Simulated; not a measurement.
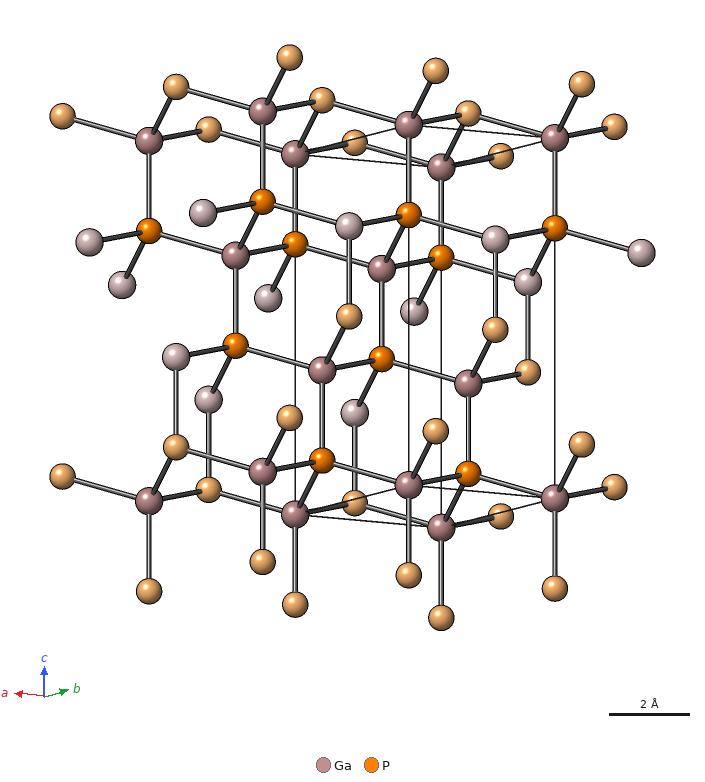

Figure 1. The structure (ball-and-stick view of the cell of the calculation, repeated 2 × 1 × 1, seen at an oblique angle; neighbours outside the cell are drawn fainter). Near neighbours in the crystal (not all of them lie inside the picture): Ga has 4 P at 2.35 Å; P has 4 Ga at 2.35 Å.

# Single-point calculation of GaP

GaP (6 atoms in the cell), computed with DFT PBEsol, scalar-relativistic, plane waves, PAW, no spin polarisation.

The structure derives from an entry of the Crystallography Open Database. It belongs to a series of runs on one base structure; here: bulk in the cell of the (1 1 1) plane.

### Input
```yaml
crystal:
  lattice:
    - [3.8455650058, 0.0, 0.0]
    - [-1.9227825029, 3.3303569869, 0.0]
    - [0.0, 0.0, 9.4196720368]
  atoms:
    - { symbol: Ga, position: [0.0, 0.0, 0.0] }
    - { symbol: P, position: [0.6666666667, 0.3333333333, 0.4166666667] }
    - { symbol: P, position: [0.3333333333, 0.6666666667, 0.0833333333] }
    - { symbol: Ga, position: [0.3333333333, 0.6666666667, 0.3333333333] }
    - { symbol: Ga, position: [0.6666666667, 0.3333333333, 0.6666666667] }
    - { symbol: P, position: [0.0, 0.0, 0.75] }
basis:
  ecutwfc: 420
kpoints:
  mp_grid: { grid: [12, 12, 4] }
hamiltonian:
  xc: pbesol
scf:
  occupations: { method: gaussian, width: 0.05 }
output:
  forces: true
  stress: true
  eigenvalues: true
```

Hardware: 2 threads of Intel Xeon @ 2.50GHz (Skylake/Cascade Lake), 192 GiB of memory available, shared host.

Command:
```bash
dft run input.yaml --threads 2 --pin off --max-ram 5120MiB --backend cpu --events-out ev --progress --plain --runs-dir out
```

### The program's output
```
Engine: dft, x86_64-unknown-linux-gnu
Pseudopotentials: kind: paw
Pseudopotential: Ga, paw, valence charge 13, recommended cutoff 420 eV (normal), Ga.paw
Pseudopotential: P, paw, valence charge 5, recommended cutoff 420 eV (normal), P.paw
Functional definition: PBEsol
  exchange = pbesol_x
  correlation = pbesol_c
Crystal: 6 atoms, lattice volume = 120.639 Å³
Basis set: ecut = 420 eV, 2287 PW (Γ), exchange–correlation on 54×54×128 points (8 copies of the dense FFT grid, shifted against one another)
Bands: 33, of which v1, the nominal top of the filled ones, is band 27 counted from 1 (26 counted from 0)
Symmetry: 18 space group operations
Space group: F-43m (ITA 216), of the structure as read, at distance tolerance 4.9e-5 Å
k-points: 69 of 576 (time reversal used)
Non-local potential: Ga, projectors of the file, l = 0: 2, l = 1: 2, l = 2: 3, l = 3: 1
Non-local potential: P, projectors of the file, l = 0: 2, l = 1: 2, l = 2: 2
PAW form: soft (Blöchl's): semilocal exchange-correlation on the pseudo side does not see the compensation charge
PAW frozen core: Ga, regenerated for the run's functional, and the local potential with it (the file was generated under x = pbe(κ = 0.804, μ = 0.2195149727645171), c = pbe(β = 0.06672455060314922))
PAW frozen core: P, regenerated for the run's functional, and the local potential with it (the file was generated under x = pbe(κ = 0.804, μ = 0.2195149727645171), c = pbe(β = 0.06672455060314922))
PAW one-centre angular grid: Ga, 590 points (default); XC on 64 Gauss nodes
PAW one-centre angular grid: P, 110 points (default); XC on 64 Gauss nodes
Initial density: superposition of atomic densities (neutral atoms: chi_scale 0, normalization atom), corrected by the library's trained network
Initial wavefunctions: pseudopotential atomic-orbital guess
Functional: x = pbesol(κ = 0.804, μ = 0.12345679012345678), c = pbesol(β = 0.046)
SCF iter   1: F=—  HF=-13452.191059 eV  |F-HF|=—  |Δ(HF+E_count)|=         —  Δρ=4.64e-3  dr2=4.16e-2  ethr=1.77e-3  ⟨swp⟩=7.3  Hψ=10445  notcnv=0
preconditioner: auto → Resta (q_TF=auto, 2.386 Å⁻¹)  ε∞=4.2  [insulator: Δε(μ)=1.438 eV  Ē_g=13.861 eV  σ=0.050 eV  W_gap=1.00  n_scr=36 (ndim 8)  ℏωp=24.8 eV  f_vac=0.012  D(μ)=0.00/eV (n_scr^D=0)  ε∞_Penn≈4.2]
SCF iter   2: F=—  HF=-13452.174024 eV  |F-HF|=—  |Δ(HF+E_count)|=   1.70e-2  Δρ=2.36e-3  dr2=8.81e-3  ethr=7.71e-5  ⟨swp⟩=2.0  Hψ=3353  notcnv=0  defer=25
SCF iter   3: F=—  HF=-13452.172707 eV  |F-HF|=—  |Δ(HF+E_count)|=   1.32e-3  Δρ=9.45e-4  dr2=8.76e-4  ethr=1.63e-5  ⟨swp⟩=2.0  Hψ=4059  notcnv=0  defer=28
SCF iter   4: F=—  HF=-13452.172179 eV  |F-HF|=—  |Δ(HF+E_count)|=   5.28e-4  Δρ=3.44e-4  dr2=2.44e-4  ethr=1.62e-6  ⟨swp⟩=2.0  Hψ=4033  notcnv=0  defer=13
automatic band count: iteration 4 solves 32 bands in place of 33: the levels show a gap, and the empty bands left out lie too high to hold charge; the band table lists the bands solved (type scf.n_extra_bands for more)
SCF iter   5: F=—  HF=-13452.172270 eV  |F-HF|=—  |Δ(HF+E_count)|=   9.13e-5  Δρ=1.17e-4  dr2=2.47e-5  ethr=4.52e-7  ⟨swp⟩=2.0  Hψ=2680  notcnv=0  defer=13
SCF iter   6: F=—  HF=-13452.172295 eV  |F-HF|=—  |Δ(HF+E_count)|=   2.48e-5  Δρ=2.25e-5  dr2=4.57e-7  ethr=4.58e-8  ⟨swp⟩=2.0  Hψ=4015  notcnv=0  defer=13
SCF iter   7: F=-13452.172296 eV  HF=-13452.172296 eV  |F-HF|=3.77e-9  |Δ(HF+E_count)|=   7.52e-7  Δρ=2.95e-6  dr2=4.89e-9  ethr=1.85e-10  ⟨swp⟩=9.4  Hψ=10649  notcnv=0
SCF 1 converged in 7 iterations: F = -13452.172296 eV  dr2 = 4.89e-9
  greatest PAW one-centre occupation: 0.994 electrons in one spin orbital (limit 2), on the Ga atom at site 4 (counted from 0), in its partial waves of l = 2
```

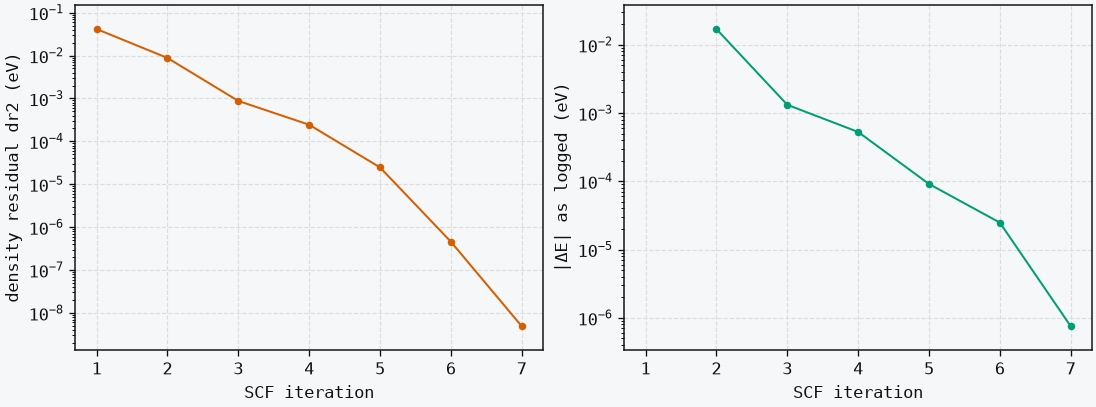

Figure 2. Convergence of the self-consistent field: density residual dr2 and size of the energy change against the SCF iteration. The residual falls at every step.

```
SCF converged after 7 iterations
Free energy (F): -13452.172296 eV
Harris-Foulkes:  -13452.172296 eV  (|F-HF|=3.77e-9)
Internal energy: -13452.172296 eV  (E = F + TS)
E sigma→0 (E₀):  -13452.172296 eV
Fermi energy:    7.827494 eV
--- Per-component energies (eV) ---
  E_band       = -177.293239
  E_kinetic    = 558.852815
  E_local      = -6591.843194  (includes V_loc(G=0)·N_el)
  E_nonlocal   = 1380.254921
  E_hartree    = 3044.633136
  E_xc         = -389.285149
  E_vxc        = -357.381580  (∫ρ·V_xc dr)
  E_paw        = -7510.851746  (= ΣΔE_a)
  E_vpaw       = -1256.447258  (= ΣTr[D̂ρ^β])
  E_aug_tail   = -0.000304  (compensation charges beyond the density's cutoff)
  E_ewald      = -3946.659998
  E_core_change = 2.727222  (= ΣΔE_core)
  E_smearing   = -0.000000  (= −TS)
  E_closure    = 0.000000  (closes the sum)
  Σ components = -13452.172296   (vs F -13452.172296, Δ=0.00e0)
--- Forces (eV/Å), atoms counted from 1 ---
  atom   1  Ga    -0.00000000    -0.00000000    -0.00005340
  atom   2  P      0.00000000     0.00000000     0.00005375
  atom   3  P      0.00000000     0.00000000     0.00005375
  atom   4  Ga    -0.00000000    -0.00000000    -0.00005340
  atom   5  Ga    -0.00000000    -0.00000000    -0.00005340
  atom   6  P      0.00000000     0.00000000     0.00005375
  max |Σ_I F_I| component: 1.05e-6 eV/Å
--- Stress (GPa, compression-positive) ---
        0.005039       0.000000       0.000000
       -0.000000       0.005039       0.000000
       -0.000000       0.000000       0.002849
  P = ⅓ Tr σ = 0.0043 GPa (0.043 kbar)
--- Band table (eV; the first three rows and the last of 69) ---
  k-point 0: bands = ["-7.5516", "-7.5516", "-7.4862", "-7.4862", "-7.4862", "-7.4652", "-7.4652", "-7.4652", "-7.4652", "-7.3840", "-7.3840", "-7.3804", "-7.3804", "-7.3804", "-7.3804", "-5.4926", "-4.1682", "-4.1682", "1.8007", "1.8007", "6.1532", "6.1532", "6.1532", "6.1532", "7.0776", "7.0776", "7.0776", "8.8762", "8.9097", "8.9097", "10.8947", "10.8947"]
  k-point 1: bands = ["-7.5655", "-7.5316", "-7.4929", "-7.4840", "-7.4840", "-7.4710", "-7.4710", "-7.4618", "-7.4618", "-7.3841", "-7.3841", "-7.3828", "-7.3828", "-7.3777", "-7.3777", "-5.4007", "-4.7053", "-3.6370", "0.7687", "3.1503", "5.9939", "5.9939", "6.1610", "6.4007", "6.4007", "6.9641", "6.9641", "8.7389", "9.1728", "9.3701", "11.0677", "11.0677"]
  k-point 2: bands = ["-7.5704", "-7.5100", "-7.5100", "-7.4781", "-7.4781", "-7.4781", "-7.4781", "-7.4608", "-7.4608", "-7.3840", "-7.3840", "-7.3840", "-7.3840", "-7.3765", "-7.3765", "-5.1315", "-5.1315", "-3.3839", "0.3467", "4.6564", "4.6564", "5.9393", "5.9393", "6.6975", "6.6975", "6.6975", "6.6975", "8.6806", "9.4440", "9.4440", "11.4515", "11.4515"]
  k-point 68: bands = ["-7.5814", "-7.5814", "-7.5814", "-7.4509", "-7.4509", "-7.4509", "-7.4325", "-7.4325", "-7.4325", "-7.3954", "-7.3954", "-7.3954", "-7.3762", "-7.3762", "-7.3762", "-2.7059", "-2.7059", "-2.7059", "0.6077", "0.6077", "0.6077", "3.3052", "3.3052", "3.3052", "4.5450", "4.5450", "4.5450", "10.9301", "10.9301", "10.9301", "11.5279", "11.5279"]
```

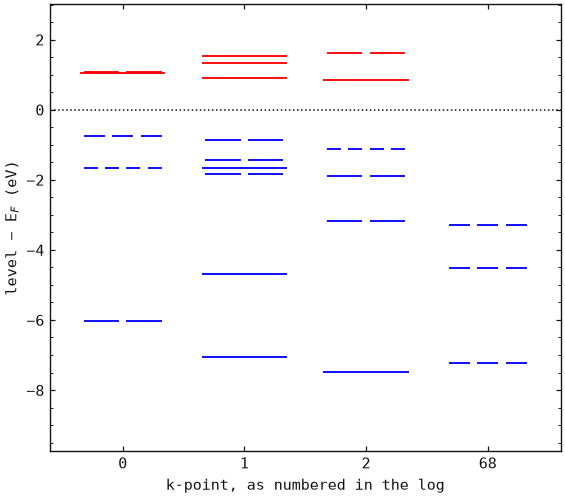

Figure 3. Kohn–Sham levels near the Fermi level (dotted) at the few k-points that the log prints; levels within 0.02 eV of each other stand side by side. Among these points the highest filled and lowest empty levels are 1.60 eV apart; the gap on the full mesh, 1.50 eV, has an edge at a point that isn't printed.

### Key numbers

```json
{"quantity": "outcome", "value": "converged"}
{"quantity": "space group (tolerance 0.01 Å)", "value": "F-43m (216)"}
{"quantity": "electrons treated", "value": "54"}
{"quantity": "free energy", "value": "−13452.1723 eV"}
{"quantity": "Fermi energy", "value": "7.827 eV"}
{"quantity": "gap on the k-point mesh", "value": "1.50 eV"}
{"quantity": "pressure", "value": "0.00 GPa"}
{"quantity": "largest force (length of the vector)", "value": "under 0.001 eV/Å"}
{"quantity": "wall time", "value": "14 s (CPU time 28 s)"}
{"quantity": "peak memory", "value": "0.54 GiB"}
```
